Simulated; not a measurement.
**Run report: VRu, geometry relaxation (part 1 of 2)**

The run: geometry relaxation of VRu (Pm-3m, 2 atoms in the cell). Method and program: DFT LDA, scalar-relativistic, plane waves, PAW, no spin polarisation.

The structure derives from an entry of the Crystallography Open Database. Figures and captions count atoms from 1; the log counts them from 0 in places.

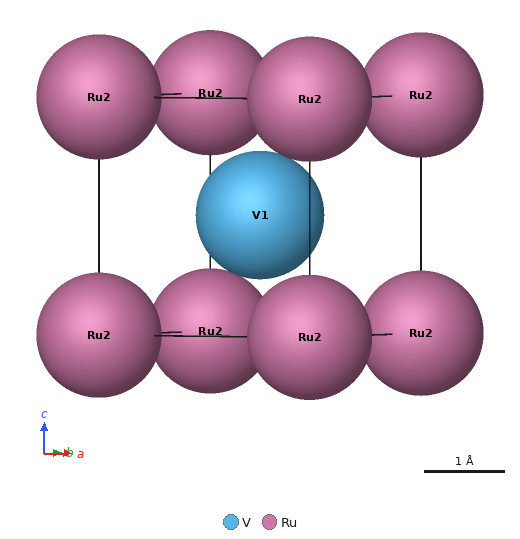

*The structure as given in the input (spheres-only view of the cell of the calculation, seen at an oblique angle; atoms are numbered from 1 in the order of the input). An atom can appear more than once, as a periodic image.*

The input:
```yaml
crystal:
  lattice:
    - [3.0, 0.0, 0.0]
    - [0.0, 3.0, 0.0]
    - [0.0, 0.0, 3.0]
  atoms:
    - { symbol: V, position: [0.5, 0.5, 0.5] }
    - { symbol: Ru, position: [0.0, 0.0, 0.0] }
basis:
  ecutwfc: 420
kpoints:
  mp_grid: { grid: [6, 6, 6] }
hamiltonian:
  xc: lda
scf:
  occupations: { method: gaussian, width: 0.1 }
output:
  forces: true
  stress: true
  eigenvalues: true
relax:
  adjacent_minimum: "off"
  f_tol: 0.05
  max_steps: 80
  cell: { stress_tol: 0.5 }
```

Command:
```bash
dft run input.yaml --threads 1 --pin off --max-ram 3072MiB --backend cpu --events-out ev --progress --plain --runs-dir out
```

Output:
```
Engine: dft, aarch64-unknown-linux-gnu
Pseudopotentials: kind: paw
Pseudopotential: V, paw, valence charge 13, recommended cutoff 420 eV (normal), V.paw
Pseudopotential: Ru, paw, valence charge 16, recommended cutoff 420 eV (normal), Ru.paw
Functional definition: SPW92
  exchange = slater_x
  correlation = pw_c
Crystal: 2 atoms, lattice volume = 27.000 Å³
Basis set: ecut = 420 eV, 515 PW (Γ)
Bands: 19, of which v1, the nominal top of the filled ones, is band 15 counted from 1 (14 counted from 0)
Symmetry: 48 space group operations
Space group: Pm-3m (ITA 221), of the structure as read, at distance tolerance 3.0e-5 Å
k-points: 20 of 216
Non-local potential: V, projectors of the file, l = 0: 3, l = 1: 2, l = 2: 3, l = 3: 1
Non-local potential: Ru, projectors of the file, l = 0: 3, l = 1: 2, l = 2: 2, l = 3: 1
PAW form: soft (Blöchl's): semilocal exchange-correlation on the pseudo side does not see the compensation charge
PAW frozen core: V, regenerated for the run's functional, and the local potential with it (the file was generated under x = pbe(κ = 0.804, μ = 0.2195149727645171), c = pbe(β = 0.06672455060314922))
PAW frozen core: Ru, regenerated for the run's functional, and the local potential with it (the file was generated under x = pbe(κ = 0.804, μ = 0.2195149727645171), c = pbe(β = 0.06672455060314922))
PAW one-centre angular grid: V, 590 points (default); XC on 64 Gauss nodes
PAW one-centre angular grid: Ru, 590 points (default); XC on 64 Gauss nodes
Initial density: superposition of atomic densities (neutral atoms: chi_scale 0, normalization atom), corrected by the library's trained network
Initial wavefunctions: pseudopotential atomic-orbital guess
Functional: x = slater, c = lda
SCF iter   1: F=—  HF=-8619.127827 eV  |F-HF|=—  |Δ(HF+E_count)|=         —  Δρ=1.78e-2  dr2=1.16e-1  ethr=1.77e-3  ⟨swp⟩=4.9  Hψ=1492  notcnv=0
preconditioner: auto → none  [metal: Δε(μ)=0.078 eV  Ē_g=4.522 eV  σ=0.100 eV  W_gap=0.39  n_scr=6 (ndim 8)  ℏωp=25.8 eV  f_vac=0.000  D(μ)=2.94/eV (n_scr^D=32)  sad-step TF]
SCF iter   2: F=—  HF=-8619.122523 eV  |F-HF|=—  |Δ(HF+E_count)|=   5.30e-3  Δρ=1.33e-2  dr2=7.53e-2  ethr=4.01e-4  ⟨swp⟩=1.9  Hψ=588  notcnv=0  defer=1
SCF iter   3: F=—  HF=-8619.115994 eV  |F-HF|=—  |Δ(HF+E_count)|=   6.53e-3  Δρ=3.30e-3  dr2=4.94e-3  ethr=2.60e-4  ⟨swp⟩=1.1  Hψ=380  notcnv=0  defer=1
SCF iter   4: F=—  HF=-8619.115477 eV  |F-HF|=—  |Δ(HF+E_count)|=   5.16e-4  Δρ=9.05e-4  dr2=1.17e-4  ethr=1.71e-5  ⟨swp⟩=2.1  Hψ=507  notcnv=0  defer=1
SCF iter   5: F=—  HF=-8619.115463 eV  |F-HF|=—  |Δ(HF+E_count)|=   1.40e-5  Δρ=9.88e-5  dr2=2.48e-6  ethr=4.03e-7  ⟨swp⟩=2.2  Hψ=659  notcnv=0  defer=1
SCF iter   6: F=—  HF=-8619.115472 eV  |F-HF|=—  |Δ(HF+E_count)|=   8.86e-6  Δρ=1.35e-5  dr2=6.43e-8  ethr=3.45e-10  ⟨swp⟩=3.5  Hψ=1491  notcnv=0
SCF iter   7: F=-8619.115472 eV  HF=-8619.115472 eV  |F-HF|=8.37e-11  |Δ(HF+E_count)|=   5.86e-9  Δρ=9.30e-7  dr2=1.13e-10  ethr=2.22e-10  ⟨swp⟩=2.0  Hψ=1131  notcnv=0
SCF 1 converged in 7 iterations: F = -8619.115472 eV  dr2 = 1.13e-10
  greatest PAW one-centre occupation: 1.000 electrons in one spin orbital (limit 2), on the V atom at site 0 (counted from 0), in its partial waves of l = 0
relax step   1: F+E_penalty+E_count = -8619.11547199 eV  Δ(F+E_penalty+E_count) = +0.000e0 eV  max|allowed force component| = 1.387e-29 eV/Å  Δτ_max = 0.0000 Å  P = -13.796 GPa  Ω = 27.000 Å³  (7 SCF iters, dr2 threshold 1.00e-7 eV, accepted)
Crystal: 2 atoms, lattice volume = 24.779 Å³
Basis set: ecut = 420 eV, 461 PW (Γ)
Initial density: handed on by an earlier stage of this run
Initial wavefunctions: those handed on with the density
iter 1 solved again at ethr=1.17e-3 eV; its pass at ethr=3.10e-3 eV (dr2=3.39e-1 eV) is discarded
SCF iter   1: F=—  HF=-8619.186886 eV  |F-HF|=—  |Δ(HF+E_count)|=         —  Δρ=2.94e-2  dr2=3.39e-1  ethr=1.17e-3  ⟨swp⟩=1.0  Hψ=1965  notcnv=0
preconditioner: auto → none  [metal: Δε(μ)=0.084 eV  Ē_g=4.981 eV  σ=0.100 eV  W_gap=0.41  n_scr=6 (ndim 8)  ℏωp=26.9 eV  f_vac=0.000  D(μ)=2.75/eV (n_scr^D=32)]
SCF iter   2: F=—  HF=-8619.159284 eV  |F-HF|=—  |Δ(HF+E_count)|=   2.76e-2  Δρ=1.38e-2  dr2=6.80e-2  ethr=1.17e-3  ⟨swp⟩=2.0  Hψ=451  notcnv=0
SCF iter   3: F=—  HF=-8619.153216 eV  |F-HF|=—  |Δ(HF+E_count)|=   6.07e-3  Δρ=3.17e-3  dr2=3.91e-3  ethr=2.35e-4  ⟨swp⟩=2.0  Hψ=479  notcnv=0
SCF iter   4: F=—  HF=-8619.152721 eV  |F-HF|=—  |Δ(HF+E_count)|=   4.94e-4  Δρ=4.83e-4  dr2=2.54e-5  ethr=1.35e-5  ⟨swp⟩=2.2  Hψ=539  notcnv=0
SCF iter   5: F=—  HF=-8619.152713 eV  |F-HF|=—  |Δ(HF+E_count)|=   8.47e-6  Δρ=6.75e-5  dr2=7.62e-7  ethr=8.76e-8  ⟨swp⟩=2.0  Hψ=611  notcnv=0
SCF iter   6: F=-8619.152713 eV  HF=-8619.152713 eV  |F-HF|=5.77e-9  |Δ(HF+E_count)|=   2.27e-7  Δρ=9.90e-6  dr2=1.04e-8  ethr=6.90e-10  ⟨swp⟩=5.2  Hψ=1649  notcnv=0
SCF 2 converged in 6 iterations: F = -8619.152713 eV  dr2 = 1.04e-8
relax step   2: F+E_penalty+E_count = -8619.15271272 eV  Δ(F+E_penalty+E_count) = -3.724e-2 eV  max|allowed force component| = 7.264e-30 eV/Å  Δτ_max = 0.0000 Å  P = +10.449 GPa  Ω = 24.779 Å³  energy of the carried Pulay correction = +8.339e-4 eV  (6 SCF iters, dr2 threshold 2.00e-7 eV, accepted)
Crystal: 2 atoms, lattice volume = 25.689 Å³
Basis set: ecut = 420 eV, 485 PW (Γ)
iter 1 solved again at ethr=2.63e-4 eV; its pass at ethr=3.10e-3 eV (dr2=7.63e-2 eV) is discarded
SCF iter   1: F=—  HF=-8619.185490 eV  |F-HF|=—  |Δ(HF+E_count)|=         —  Δρ=1.40e-2  dr2=8.02e-2  ethr=2.63e-4  ⟨swp⟩=1.0  Hψ=1997  notcnv=0
preconditioner: auto → none  [metal: Δε(μ)=0.051 eV  Ē_g=4.849 eV  σ=0.100 eV  W_gap=0.27  n_scr=6 (ndim 8)  ℏωp=26.4 eV  f_vac=0.000  D(μ)=3.63/eV (n_scr^D=56)]
SCF iter   2: F=—  HF=-8619.180174 eV  |F-HF|=—  |Δ(HF+E_count)|=   5.32e-3  Δρ=6.90e-3  dr2=1.83e-2  ethr=2.63e-4  ⟨swp⟩=1.0  Hψ=380  notcnv=0
SCF iter   3: F=—  HF=-8619.178686 eV  |F-HF|=—  |Δ(HF+E_count)|=   1.49e-3  Δρ=2.01e-3  dr2=1.65e-3  ethr=6.31e-5  ⟨swp⟩=1.4  Hψ=390  notcnv=0
SCF iter   4: F=—  HF=-8619.178482 eV  |F-HF|=—  |Δ(HF+E_count)|=   2.04e-4  Δρ=3.12e-4  dr2=2.38e-5  ethr=5.68e-6  ⟨swp⟩=2.0  Hψ=524  notcnv=0
SCF iter   5: F=—  HF=-8619.178486 eV  |F-HF|=—  |Δ(HF+E_count)|=   3.44e-6  Δρ=9.72e-5  dr2=3.54e-6  ethr=8.21e-8  ⟨swp⟩=1.8  Hψ=556  notcnv=0
SCF iter   6: F=—  HF=-8619.178485 eV  |F-HF|=—  |Δ(HF+E_count)|=   2.84e-7  Δρ=2.60e-5  dr2=2.39e-7  ethr=1.22e-8  ⟨swp⟩=1.1  Hψ=381  notcnv=0
SCF iter   7: F=-8619.178485 eV  HF=-8619.178485 eV  |F-HF|=3.78e-9  |Δ(HF+E_count)|=   2.10e-8  Δρ=3.53e-6  dr2=4.23e-9  ethr=6.90e-10  ⟨swp⟩=3.3  Hψ=1086  notcnv=0
SCF 3 converged in 7 iterations: F = -8619.178485 eV  dr2 = 4.23e-9
relax step   3: F+E_penalty+E_count = -8619.17848534 eV  Δ(F+E_penalty+E_count) = -2.577e-2 eV  max|allowed force component| = 1.118e-30 eV/Å  Δτ_max = 0.0000 Å  P = -0.893 GPa  Ω = 25.689 Å³  energy of the carried Pulay correction = +4.834e-4 eV  (7 SCF iters, dr2 threshold 2.00e-7 eV, accepted)
Crystal: 2 atoms, lattice volume = 25.615 Å³
iter 1 solved again at ethr=1.52e-6 eV; its pass at ethr=3.10e-3 eV (dr2=4.42e-4 eV) is discarded
SCF iter   1: F=—  HF=-8619.178770 eV  |F-HF|=—  |Δ(HF+E_count)|=         —  Δρ=1.03e-3  dr2=4.37e-4  ethr=1.52e-6  ⟨swp⟩=2.0  Hψ=1595  notcnv=0
preconditioner: auto → none  [metal: Δε(μ)=0.062 eV  Ē_g=4.836 eV  σ=0.100 eV  W_gap=0.33  n_scr=6 (ndim 8)  ℏωp=26.5 eV  f_vac=0.000  D(μ)=3.14/eV (n_scr^D=32)]
SCF iter   2: F=—  HF=-8619.178742 eV  |F-HF|=—  |Δ(HF+E_count)|=   2.82e-5  Δρ=4.73e-4  dr2=8.50e-5  ethr=1.51e-6  ⟨swp⟩=1.0  Hψ=380  notcnv=0
SCF iter   3: F=—  HF=-8619.178732 eV  |F-HF|=—  |Δ(HF+E_count)|=   9.16e-6  Δρ=1.06e-4  dr2=4.47e-6  ethr=2.93e-7  ⟨swp⟩=1.6  Hψ=395  notcnv=0
iter 4 did not close the SCF: its close was put off for the readings that it lacked (scf_convergence_deferred on its scf_iter line)
SCF iter   4: F=-8619.178732 eV  HF=-8619.178732 eV  |F-HF|=8.13e-9  |Δ(HF+E_count)|=   5.87e-7  Δρ=1.59e-5  dr2=2.34e-8  ethr=1.54e-8  ⟨swp⟩=2.1  Hψ=459  notcnv=0
iter 5 did not close the SCF: its close was put off for the readings that it lacked (scf_convergence_deferred on its scf_iter line)
SCF iter   5: F=-8619.178732 eV  HF=-8619.178732 eV  |F-HF|=5.18e-10  |Δ(HF+E_count)|=   4.53e-9  Δρ=1.91e-6  dr2=6.13e-10  ethr=8.06e-11  ⟨swp⟩=2.0  Hψ=664  notcnv=0
SCF iter   6: F=-8619.178732 eV  HF=-8619.178732 eV  |F-HF|=6.73e-11  |Δ(HF+E_count)|=  1.36e-10  Δρ=4.95e-7  dr2=7.26e-11  ethr=2.11e-12  ⟨swp⟩=1.0  Hψ=1125  notcnv=0
SCF 4 converged in 6 iterations: F = -8619.178732 eV  dr2 = 7.26e-11
relax step   4: F+E_penalty+E_count = -8619.17873188 eV  Δ(F+E_penalty+E_count) = -2.465e-4 eV  max|allowed force component| = 1.394e-29 eV/Å  Δτ_max = 0.0000 Å  P = -0.050 GPa  Ω = 25.615 Å³  energy of the carried Pulay correction = +5.115e-4 eV  (6 SCF iters, dr2 threshold 2.00e-7 eV, accepted)
Initial wavefunctions: pseudopotential atomic-orbital guess (no wavefunctions were taken with the density)
iter 1 solved again at ethr=4.01e-9 eV; its pass at ethr=3.10e-3 eV (dr2=1.16e-6 eV) is discarded
SCF iter   1: F=—  HF=-8619.178364 eV  |F-HF|=—  |Δ(HF+E_count)|=         —  Δρ=3.95e-5  dr2=4.67e-8  ethr=4.01e-9  ⟨swp⟩=3.0  Hψ=2709  notcnv=0
preconditioner: auto → none  [metal: Δε(μ)=0.061 eV  Ē_g=4.838 eV  σ=0.100 eV  W_gap=0.32  n_scr=6 (ndim 8)  ℏωp=26.5 eV  f_vac=0.000  D(μ)=3.16/eV (n_scr^D=32)]
SCF iter   2: F=—  HF=-8619.178364 eV  |F-HF|=—  |Δ(HF+E_count)|=   4.18e-9  Δρ=2.10e-5  dr2=2.11e-8  ethr=1.61e-10  ⟨swp⟩=2.0  Hψ=658  notcnv=0
SCF iter   3: F=—  HF=-8619.178364 eV  |F-HF|=—  |Δ(HF+E_count)|=   8.02e-9  Δρ=4.48e-6  dr2=4.34e-9  ethr=7.27e-11  ⟨swp⟩=2.0  Hψ=551  notcnv=0
iter 4 did not close the SCF: its close was put off for the readings that it lacked (scf_convergence_deferred on its scf_iter line)
SCF iter   4: F=-8619.178364 eV  HF=-8619.178364 eV  |F-HF|=1.07e-10  |Δ(HF+E_count)|=   1.55e-9  Δρ=8.73e-7  dr2=1.35e-10  ethr=1.50e-11  ⟨swp⟩=2.0  Hψ=635  notcnv=0
iter 5 did not close the SCF: its close was put off for the readings that it lacked (scf_convergence_deferred on its scf_iter line)
SCF iter   5: F=-8619.178364 eV  HF=-8619.178364 eV  |F-HF|=0.00e0  |Δ(HF+E_count)|=  5.28e-11  Δρ=1.36e-7  dr2=2.39e-12  ethr=1.00e-12  ⟨swp⟩=2.1  Hψ=523  notcnv=0
SCF iter   6: F=-8619.178364 eV  HF=-8619.178364 eV  |F-HF|=0.00e0  |Δ(HF+E_count)|=  1.82e-12  Δρ=1.23e-8  dr2=3.04e-14  ethr=1.00e-12  ⟨swp⟩=1.8  Hψ=859  notcnv=0
SCF 5 converged in 6 iterations: F = -8619.178364 eV  dr2 = 3.04e-14
relax step   5: F+E_penalty+E_count = -8619.17836395 eV  Δ(F+E_penalty+E_count) = +3.679e-4 eV  max|allowed force component| = 2.708e-29 eV/Å  Δτ_max = 0.0000 Å  P = -0.077 GPa  Ω = 25.615 Å³  stress off target by 7.69e-2 GPa  SCF on the basis re-selected at this cell (its energy is not comparable with the rows above)  (6 SCF iters)
```

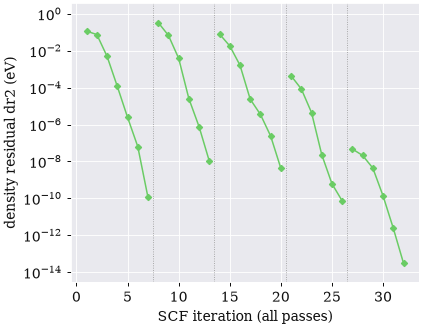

*Convergence of the self-consistent field: density residual dr2 against the SCF iteration. The dotted lines part the SCF passes of the relaxation: geometry steps, rejected trials and re-solves on a re-selected basis.*

The 5 passes take 6 to 7 iterations each, 32 in all.

Cost: a run of the LDA cell relaxation behind this (2 atoms in its input) took 4.9 s on one thread of Arm Neoverse V1, with a peak memory of 0.29 GiB. The host was shared, and the program was a development build.
